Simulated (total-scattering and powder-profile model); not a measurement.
# Peak widths in the powder pattern of Cu₂S: size and strain

Cu₂S in the orthorhombic space group Imm2, a = 3.686 Å, b = 6.123 Å and c = 4.055 Å (computed by DFT). The lines were simulated for Cu Kα₁ and Kα₂ radiation with everything equal but the crystallites: large ones, ones of 30 nm and 5 nm, and ones with a microstrain of 0.4 %. The left panel shows the shape that the simulation gives one line, without its neighbours; the right one shows the widths of all lines. All widths are those of the Kα₁ line alone; the Kα₂ line beside it widens the peak that is measured.

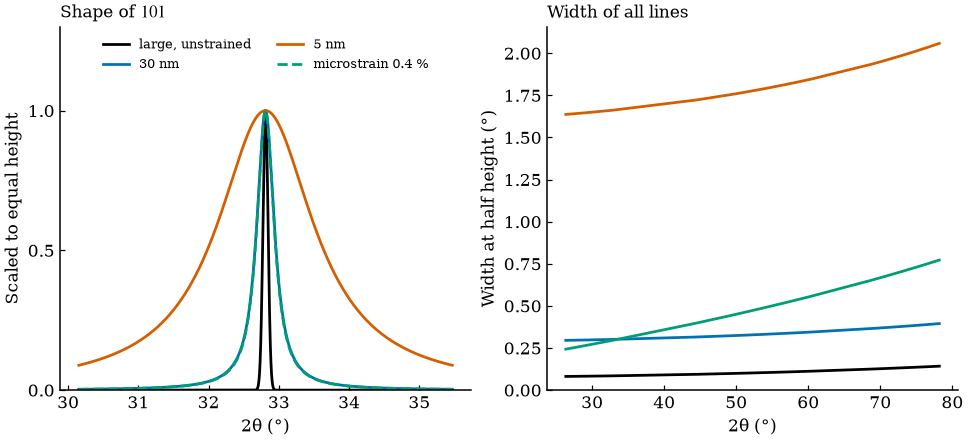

(101) at 32.8° is 0.085° wide for large, unstrained crystallites, which is the instrument's share, and 1.662° for crystallites of 5 nm. Scherrer's formula D = 0.9λ/(β cos θ), with the difference of 1.577° as β, gives 5.3 nm, close to the 5 nm put in. Microstrain, a spread of the lattice constants, broadens lines by 4ε tan θ and so acts most at high angles (0.243° to 0.772° wide over this range at 0.4 %), while the size broadens them by 1/cos θ, nearly evenly at low angles. That difference tells the two apart. The run says nothing on whether this crystal structure is the stable one.
